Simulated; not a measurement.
# GdAlGe: which moments are parallel?

GdAlGe (space group I4₁md, No. 109). Collinear spins, LDA+U. Arrows show the moments; their direction in space is only a way to draw them. Other atoms are drawn small. Thin lines mark a cell that repeats in the calculation.

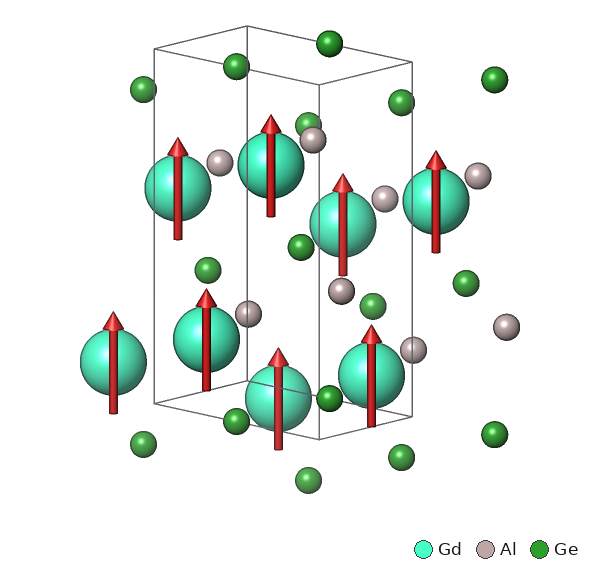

The Gd atoms carry 7.09 μB each, as the program attributes them to the atoms. All Gd moments point the same way: the order is ferromagnetic. One run doesn't tell whether another order has a lower energy.

Cost of the run (SCF, LDA+U, spin-polarised, GdAlGe, 6 atoms, k-mesh 12×12×12, cutoff 420 eV): 2.1 min of wall time on 4 threads of Intel Xeon 6975P-C (Granite Rapids), shared host.
